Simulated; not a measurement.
**Single-point calculation of AlNH4**

System: AlNH4.
Method: RKS SPW92 (LDA)/def2-TZVPP.

The geometry comes from this level: PBE0-D4/def2-TZVP.

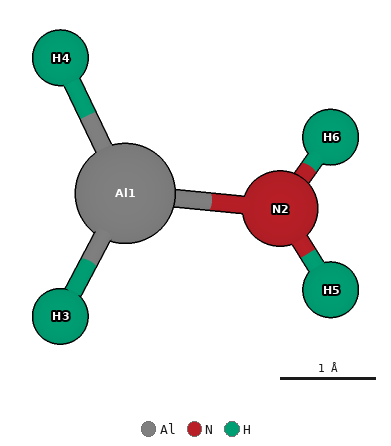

*The structure (ball-and-stick view, seen at a tilt; atoms are numbered from 1 in the order of the input). Sticks mark near contacts.*

## The input
```yaml
crystal:
  periodic: [false, false, false]
  atoms:
    - {symbol: Al, position_ang: [0.104891, 0.680877, 1.438645]}
    - {symbol: N, position_ang: [-1.632447, 0.616699, 1.126945]}
    - {symbol: H, position_ang: [0.838424, 2.072711, 1.260121]}
    - {symbol: H, position_ang: [0.827891, -0.657372, 1.878525]}
    - {symbol: H, position_ang: [-2.196124, 1.402085, 0.844199]}
    - {symbol: H, position_ang: [-2.201908, -0.210291, 1.206378]}
basis:
  gaussian: {orbitals: def2-TZVPP}
hamiltonian: {xc: lda}
```

Machine: 4 threads of Intel Xeon @ 2.50GHz, 180 GiB of memory available, shared host.

Run as:
```bash
dft run in.yaml --threads 4 --pin off --events-out ev --progress --plain --max-ram 9574MiB
```

## Output
```
Functional definition: SPW92
  name "SPW92"
  cite "Dirac, Proc. Camb. Phil. Soc. 26, 376 (1930) doi:10.1017/S0305004100016108"
  cite "Slater, Phys. Rev. 81, 385 (1951) doi:10.1103/PhysRev.81.385"
  cite "Perdew & Wang, Phys. Rev. B 45, 13244 (1992) doi:10.1103/PhysRevB.45.13244"
  exchange = slater_x
  correlation = pw_c
660 factors; their error is unknown
mean field evaluation 1: about -8100.3054 eV, gradient 7.7e1 eV
mean field evaluation 2: about -8044.2493 eV, gradient 1.4e2 eV
mean field evaluation 4: about -8111.5381 eV, gradient 5.9e0 eV
mean field evaluation 8: about -8111.6594 eV, gradient 8.4e-2 eV
mean field -8111.65325968 eV, -298.0977590170 hartree, gradient 4.5e-5 eV, S^2 0.000000; 0 other end points of the search recorded, 0 dependent functions left out
reference -8111.65329724 eV, -298.0977603974 hartree; 12, 12 occupied and 117, 117 virtual orbitals, 660 factors
Total energy: -8111.65329724 eV, -298.0977603974 hartree
```

## Results in brief

```json
{"quantity": "outcome", "value": "converged"}
{"quantity": "total energy", "value": "−8111.6533 eV"}
{"quantity": "SCF solution under orbital rotations", "value": "stable"}
{"quantity": "wall time", "value": "0.81 s (CPU time 2 s)"}
{"quantity": "peak memory", "value": "0.51 GiB"}
```
